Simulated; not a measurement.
**Single-point calculation, with input and output: Mo (part 1 of 2)**

Mo (slab, 20 atoms in the cell), computed with DFT PBE+D3(BJ), scalar-relativistic, plane waves, PAW, no spin polarisation.

The structure derives from an entry of the Crystallography Open Database. It belongs to a series of runs on one base structure; here: the slab at its places in the relaxed adsorbed structure. Figures and captions count atoms from 1; the log counts them from 0 in places.

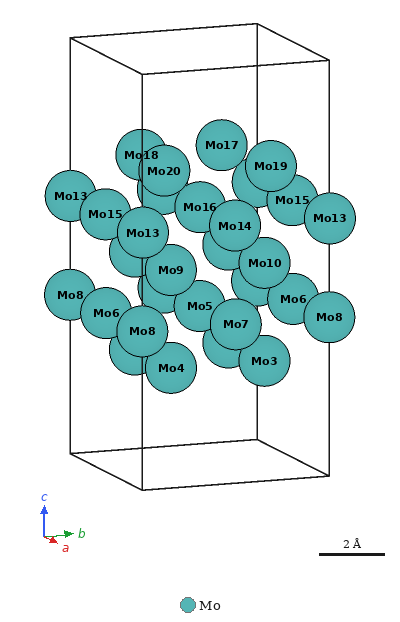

Figure 1. The structure as given in the input (spheres-only view of the cell of the calculation, with the vacuum cut short, seen slightly off an axis; atoms are numbered from 1 in the order of the input). An atom can appear more than once, as a periodic image.

Input:
```yaml
crystal:
  lattice:
    - [6.2604336858, 0.0, 0.0]
    - [0.0, 6.2604336858, 0.0]
    - [0.0, 0.0, 25.5529336858]
  atoms:
    - { symbol: Mo, position: [0.25, 0.75, 0.3130755982] }
    - { symbol: Mo, position: [0.25, 0.25, 0.3130755982] }
    - { symbol: Mo, position: [0.75, 0.75, 0.3130755982] }
    - { symbol: Mo, position: [0.75, 0.25, 0.3130755982] }
    - { symbol: Mo, position: [0.5, 0.5, 0.3743252551] }
    - { symbol: Mo, position: [0.5, 0.0, 0.3743252551] }
    - { symbol: Mo, position: [0.0, 0.5, 0.3743252551] }
    - { symbol: Mo, position: [0.0, 0.0, 0.3743252551] }
    - { symbol: Mo, position: [0.7502379481, 0.2492724584, 0.4351073934] }
    - { symbol: Mo, position: [0.7498072477, 0.75041559, 0.4351124294] }
    - { symbol: Mo, position: [0.2497964056, 0.25036657, 0.4351213439] }
    - { symbol: Mo, position: [0.2502449405, 0.7493074957, 0.4351035197] }
    - { symbol: Mo, position: [0.0012952557, 0.0028570285, 0.4974670988] }
    - { symbol: Mo, position: [-0.0012253824, 0.4965418223, 0.4973945888] }
    - { symbol: Mo, position: [0.4987627463, -0.0034600635, 0.4974055714] }
    - { symbol: Mo, position: [0.5012648141, 0.5028602167, 0.4974525418] }
    - { symbol: Mo, position: [0.2082954502, 0.7303887677, 0.557321794] }
    - { symbol: Mo, position: [0.2916547648, 0.2685300788, 0.5573577491] }
    - { symbol: Mo, position: [0.791592718, 0.7683982847, 0.5573445138] }
    - { symbol: Mo, position: [0.7083275136, 0.2304171712, 0.5573189482] }
basis:
  ecutwfc: 420
kpoints:
  mp_grid: { grid: [3, 3, 1] }
hamiltonian:
  xc: pbe
  dispersion: d3bj
scf:
  occupations: { method: gaussian, width: 0.1 }
output:
  forces: true
  eigenvalues: true
  write_density: true
  volumetric_format: npy
efield:
  axis: 3
  dipole_correction: true
  ramp_width: 0.04
```

Launch command:
```bash
dft run input.yaml --threads 4 --pin off --max-ram 10240MiB --backend cpu --events-out ev --progress --plain --runs-dir out
```

What the program printed:
```
Engine: dft, x86_64-unknown-linux-gnu
Pseudopotentials: kind: paw
Pseudopotential: Mo, paw, valence charge 14, recommended cutoff 420 eV (normal), Mo.paw
Functional definition: PBE
  parameter kappa = 0.804
  parameter beta = 0.06672455060314922
  exchange = pbe_x(kappa = kappa, mu = beta*pi^2/3)
  correlation = pbe_c(beta = beta)
Crystal: 20 atoms, lattice volume = 1001.497 Å³
Basis set: ecut = 420 eV, 19625 PW (Γ), exchange–correlation on 90×90×360 points (8 copies of the dense FFT grid, shifted against one another)
Bands: 168, of which v1, the nominal top of the filled ones, is band 140 counted from 1 (139 counted from 0)
Symmetry: 1 space group operations
Space group: P1 (ITA 1), of the structure as read, at distance tolerance 1.0e-4 Å
k-points: 5 of 9 (time reversal used)
Non-local potential: Mo, projectors of the file, l = 0: 3, l = 1: 2, l = 2: 2, l = 3: 1
PAW form: soft (Blöchl's): semilocal exchange-correlation on the pseudo side does not see the compensation charge
PAW one-centre angular grid: Mo, 590 points (default); XC on 64 Gauss nodes
Initial density: superposition of atomic densities (neutral atoms: chi_scale 0, normalization atom), corrected by the library's trained network
Initial wavefunctions: pseudopotential atomic-orbital guess
Functional: x = pbe(κ = 0.804, μ = 0.2195149727645171), c = pbe(β = 0.06672455060314922)
SCF iter   1: F=—  HF=-99113.931734 eV  |F-HF|=—  |Δ(HF+E_count)|=         —  Δρ=7.44e-3  dr2=2.43e0  ethr=1.77e-3  p=0.026 e·Å  D=4.79e-3 V/Å  ΔV_dip=-0.12 eV  dr2_dipole=1.22e-3  V_vac-E_F(+/−)=3.85/3.97 eV  ⟨swp⟩=9.6  Hψ=4326  notcnv=0
efield: sawtooth ramp at fractional position 0.9152 (placed from the atoms, in the widest stretch of the axis that holds none; the zero of the levels goes with the place), width 0.0400; the density the first Hamiltonian is built on has a dipole p = 0.026 e·Å; the dipole correction subtracts the counter field D = 4.79e-3 V/Å, which shifts the + side's vacuum level by -0.12 eV against the − side's; the planar-averaged density in the ramp window peaks in size at 3.3e-6 e/Å³
preconditioner: auto → LDOS  [metal: Δε(μ)=0.056 eV  Ē_g=3.631 eV  σ=0.100 eV  W_gap=0.31  n_scr=156 (ndim 8)  ℏωp=12.9 eV  f_vac=0.604  D(μ)=22.07/eV (n_scr^D=120)  β→1.0]
SCF iter   2: F=—  HF=-99113.798672 eV  |F-HF|=—  |Δ(HF+E_count)|=   1.33e-1  Δρ=3.33e-3  dr2=2.10e-1  ethr=8.67e-4  p=-0.019 e·Å  D=-3.36e-3 V/Å  ΔV_dip=0.09 eV  dr2_dipole=1.10e-3  V_vac-E_F(+/−)=4.00/3.91 eV  ⟨swp⟩=2.0  Hψ=1046  notcnv=0  defer=71
SCF iter   3: F=—  HF=-99113.785763 eV  |F-HF|=—  |Δ(HF+E_count)|=   1.29e-2  Δρ=1.35e-3  dr2=4.43e-2  ethr=7.49e-5  p=-0.025 e·Å  D=-4.55e-3 V/Å  ΔV_dip=0.12 eV  dr2_dipole=2.02e-3  V_vac-E_F(+/−)=4.06/3.94 eV  ⟨swp⟩=2.0  Hψ=1095  notcnv=0  defer=71
SCF iter   4: F=—  HF=-99113.782331 eV  |F-HF|=—  |Δ(HF+E_count)|=   3.43e-3  Δρ=3.43e-4  dr2=4.16e-3  ethr=1.58e-5  p=-0.033 e·Å  D=-6.02e-3 V/Å  ΔV_dip=0.15 eV  dr2_dipole=6.33e-6  V_vac-E_F(+/−)=4.10/3.94 eV  ⟨swp⟩=2.0  Hψ=1060  notcnv=0  defer=71
SCF iter   5: F=—  HF=-99113.782026 eV  |F-HF|=—  |Δ(HF+E_count)|=   3.05e-4  Δρ=1.17e-4  dr2=6.07e-4  ethr=1.49e-6  p=-0.039 e·Å  D=-7.04e-3 V/Å  ΔV_dip=0.18 eV  dr2_dipole=1.01e-5  V_vac-E_F(+/−)=4.13/3.95 eV  ⟨swp⟩=2.0  Hψ=1069  notcnv=0  defer=71
SCF iter   6: F=—  HF=-99113.782008 eV  |F-HF|=—  |Δ(HF+E_count)|=   1.81e-5  Δρ=5.35e-5  dr2=9.46e-5  ethr=2.17e-7  p=-0.043 e·Å  D=-7.79e-3 V/Å  ΔV_dip=0.20 eV  dr2_dipole=4.32e-6  V_vac-E_F(+/−)=4.15/3.95 eV  ⟨swp⟩=2.2  Hψ=1065  notcnv=0  defer=71
SCF iter   7: F=—  HF=-99113.781423 eV  |F-HF|=—  |Δ(HF+E_count)|=   5.85e-4  Δρ=2.04e-5  dr2=1.28e-5  ethr=3.38e-8  p=-0.046 e·Å  D=-8.24e-3 V/Å  ΔV_dip=0.21 eV  dr2_dipole=2.19e-8  V_vac-E_F(+/−)=4.16/3.95 eV  ⟨swp⟩=3.4  Hψ=1695  notcnv=0  defer=32
SCF iter   8: F=—  HF=-99113.781426 eV  |F-HF|=—  |Δ(HF+E_count)|=   2.50e-6  Δρ=7.75e-6  dr2=1.15e-6  ethr=4.57e-9  p=-0.047 e·Å  D=-8.41e-3 V/Å  ΔV_dip=0.21 eV  dr2_dipole=7.55e-9  V_vac-E_F(+/−)=4.17/3.95 eV  ⟨swp⟩=2.4  Hψ=1075  notcnv=0  defer=32
SCF iter   9: F=—  HF=-99113.781427 eV  |F-HF|=—  |Δ(HF+E_count)|=   9.01e-7  Δρ=3.10e-6  dr2=3.53e-7  ethr=4.12e-10  p=-0.047 e·Å  D=-8.45e-3 V/Å  ΔV_dip=0.22 eV  dr2_dipole=4.19e-8  V_vac-E_F(+/−)=4.17/3.95 eV  ⟨swp⟩=2.2  Hψ=1112  notcnv=0  defer=32
SCF iter  10: F=-99113.781427 eV  HF=-99113.781427 eV  |F-HF|=6.87e-9  |Δ(HF+E_count)|=   8.64e-8  Δρ=1.10e-6  dr2=4.99e-8  ethr=3.57e-11  p=-0.047 e·Å  D=-8.46e-3 V/Å  ΔV_dip=0.22 eV  dr2_dipole=1.08e-8  V_vac-E_F(+/−)=4.17/3.95 eV  ⟨swp⟩=15.0  Hψ=4235  notcnv=0
SCF 1 converged in 10 iterations: F = -99113.781427 eV  dr2 = 4.99e-8
  greatest PAW one-centre occupation: 0.998 electrons in one spin orbital (limit 2), on the Mo atom at site 16 (counted from 0), in its partial waves of l = 0
```

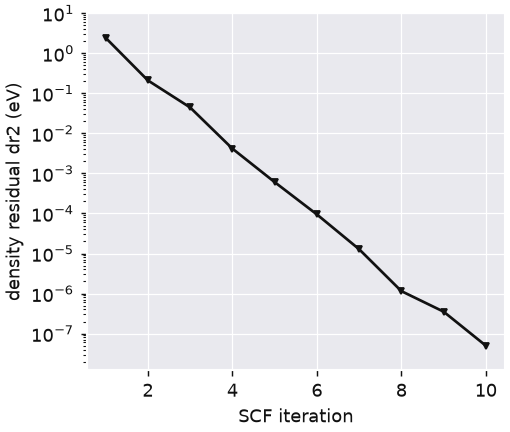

Figure 2. Convergence of the self-consistent field: density residual dr2 against the SCF iteration. The residual falls at every step.

```
SCF converged after 10 iterations
Free energy (F): -99113.781427 eV
Harris-Foulkes:  -99113.781427 eV  (|F-HF|=6.87e-9)
Internal energy: -99113.675276 eV  (E = F + TS)
E sigma→0 (E₀):  -99113.728351 eV
Entropy (-TS):   -0.106151 eV (-5.308 meV/atom)
Fermi energy:    3.872048 eV
Dipole field:    D = -0.008399 V/Å  (p = -0.046487 e·Å, saw-weighted, corrected)
Work function:   Φ+ = 4.1688 eV   Φ− = 3.9541 eV
Levels:          The Fermi level and band energies are counted from a zero that moves with the ramp; work functions are not
--- Per-component energies (eV) ---
  E_band       = -5862.963035
  E_kinetic    = 8799.390909
  E_local      = -389512.205422  (includes V_loc(G=0)·N_el)
  E_nonlocal   = 2873.233523
  E_hartree    = 189707.727511
  E_xc         = -3650.321677
  E_vxc        = -4553.533200  (∫ρ·V_xc dr)
  E_paw        = -64029.724133  (= ΣΔE_a)
  E_vpaw       = -2885.299531  (= ΣTr[D̂ρ^β])
  E_aug_tail   = 0.000869  (compensation charges beyond the density's cutoff)
  E_efield     = 0.000195  (sawtooth field / dipole correction)
  E_vefield    = 0.014746  (∫n·V_field dr)
  E_ewald      = 156708.289290
  E_disp       = -10.066342  (pairwise vdW)
  E_smearing   = -0.106151  (= −TS)
  E_closure    = -0.000000  (closes the sum)
  Σ components = -99113.781427   (vs F -99113.781427, Δ=0.00e0)
--- Forces (eV/Å), atoms counted from 1 ---
  atom   1  Mo    -0.01195098    -0.04272862     1.02622651
  atom   2  Mo     0.01053178     0.04051820     1.02736621
  atom   3  Mo     0.01051722     0.04024081     1.02688008
  atom   4  Mo    -0.01177869    -0.04257875     1.02675536
  atom   5  Mo     0.06133056    -0.02969599    -1.10317622
  atom   6  Mo    -0.05808672     0.02363196    -1.10501615
  atom   7  Mo    -0.05772628     0.02283533    -1.10531728
  atom   8  Mo     0.06141964    -0.02886971    -1.10294978
  atom   9  Mo    -0.11822700    -0.03119882     0.29720160
  atom  10  Mo     0.11583682     0.02976001     0.29610343
  atom  11  Mo     0.11622257     0.03370128     0.29329670
  atom  12  Mo    -0.11893018    -0.03431577     0.29811386
  atom  13  Mo     0.06684627     0.12049632     0.21095102
  atom  14  Mo    -0.07420904    -0.12196544     0.22257052
  atom  15  Mo    -0.07204287    -0.12180578     0.22175300
  atom  16  Mo     0.07055554     0.12035210     0.21249713
  atom  17  Mo     0.35633084     0.09253664    -0.42842741
  atom  18  Mo    -0.35186985    -0.08247599    -0.44357667
  atom  19  Mo    -0.35058507    -0.08061315    -0.44281264
  atom  20  Mo     0.35581599     0.09217590    -0.42861569
  max |Σ_I F_I| component: 1.76e-4 eV/Å
--- Band table (eV; the first three rows and the last of 5) ---
  k-point 0: bands = ["-57.3706", "-57.2159", "-57.2158", "-57.1952", "-57.1925", "-57.1350", "-57.0969", "-57.0699", "-57.0665", "-57.0585", "-57.0580", "-57.0345", "-56.9514", "-56.9263", "-56.9184", "-56.9183", "-56.9060", "-56.8976", "-56.8966", "-56.8579", "-32.0909", "-32.0666", "-32.0128", "-31.9742", "-31.9460", "-31.9332", "-31.7809", "-31.7259", "-31.6702", "-31.6324", "-31.6246", "-31.6108", "-31.5400", "-31.5343", "-31.5165", "-31.4251", "-31.4124", "-31.3704", "-31.2968", "-31.2968",
      "-31.2857", "-31.2821", "-31.2416", "-31.2099", "-31.1871", "-31.1747", "-31.1721", "-31.1466", "-31.1155", "-31.1062", "-31.0952", "-31.0635", "-31.0518", "-31.0406", "-31.0396", "-31.0361", "-31.0138", "-30.9561", "-30.9003", "-30.8984", "-30.8567", "-30.8362", "-30.8276", "-30.8235", "-30.8020", "-30.7949", "-30.7488", "-30.7358", "-30.7128", "-30.6694", "-30.6681", "-30.6660", "-30.6643", "-30.6590", "-30.6402", "-30.5858", "-30.5846", "-30.5822", "-30.5802", "-30.5187",
      "-2.7021", "-1.2876", "-1.1632", "-1.1183", "-1.1088", "-1.0771", "-1.0304", "-1.0285", "-0.9044", "-0.8273", "-0.2287", "-0.1646", "-0.1596", "0.1596", "0.2848", "0.4202", "0.4403", "0.4682", "0.4751", "0.4821", "0.7720", "0.7780", "0.7974", "0.8539", "0.8830", "0.9290", "0.9653", "0.9903", "1.0318", "1.4463", "1.5161", "1.5459", "1.5603", "1.5953", "1.6684", "1.7265", "1.8451", "2.0986", "2.1364", "2.1976",
      "2.5156", "2.5378", "2.5399", "2.7970", "2.8248", "2.8512", "2.8861", "2.9238", "2.9798", "3.0514", "3.0864", "3.3241", "3.4614", "3.4900", "3.5514", "3.7094", "3.7268", "3.7468", "3.7485", "3.8021", "3.8197", "3.9060", "3.9752", "3.9807", "4.3279", "4.5151", "4.8719", "4.8810", "4.9163", "4.9294", "5.0188", "5.1065", "5.1187", "5.1925", "5.2304", "5.2824", "5.4039", "5.5039", "5.6096", "5.6134",
      "5.7595", "5.7846", "5.8321", "5.8998", "5.9478", "5.9636", "6.0258", "6.0866"]
```

The PBE+D3(BJ) single point behind this (20 atoms in its input) took 8.8 s (wall time) on 4 threads of AMD EPYC 9R45 (Zen 5), with a peak memory of 3.1 GiB. The host was shared, so the time is rough. The program was a development build.
